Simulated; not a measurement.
# ε₂ of KBr: PBE, r²SCAN and LDA compared

KBr in the cubic space group Fm3̄m, a = 6.600 Å. The same cell was run with PBE, r²SCAN and LDA on 10 × 10 × 10 k-points with the bands interpolated in between, for independent particles. The plot shows ε₂.

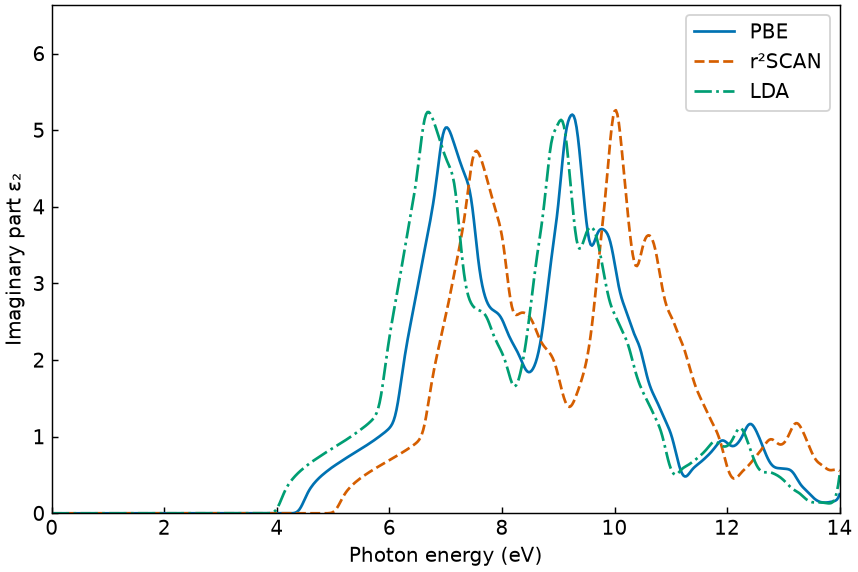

| functional | smallest vertical gap (eV) | ε∞ |
| --- | --- | --- |
| PBE | 4.44 | 2.82 |
| r²SCAN | 5.08 | 2.64 |
| LDA | 4.03 | 2.95 |

r²SCAN opens the widest vertical gap, 5.08 eV, 1.05 eV more than LDA, and has the lowest ε∞. No excitons are included, and in a crystal with so wide a gap they dominate the measured onset. Local fields are left out. All of these functionals as a rule give too small a gap.

Unless a measurement is named, the values are calculated.

Run times and hardware (SCF, optical response and bands, KBr, 2 atoms, k-mesh 6×6×6, dense mesh 10×10×10), all on 4 threads of Intel Xeon 6975P-C (Granite Rapids), shared host:

| level | cutoff | wall time |
| --- | --- | --- |
| LDA | 420 eV | 3.2 s |
| r2SCAN | 500 eV | 6.7 s |
| PBE | 420 eV | 3.1 s |
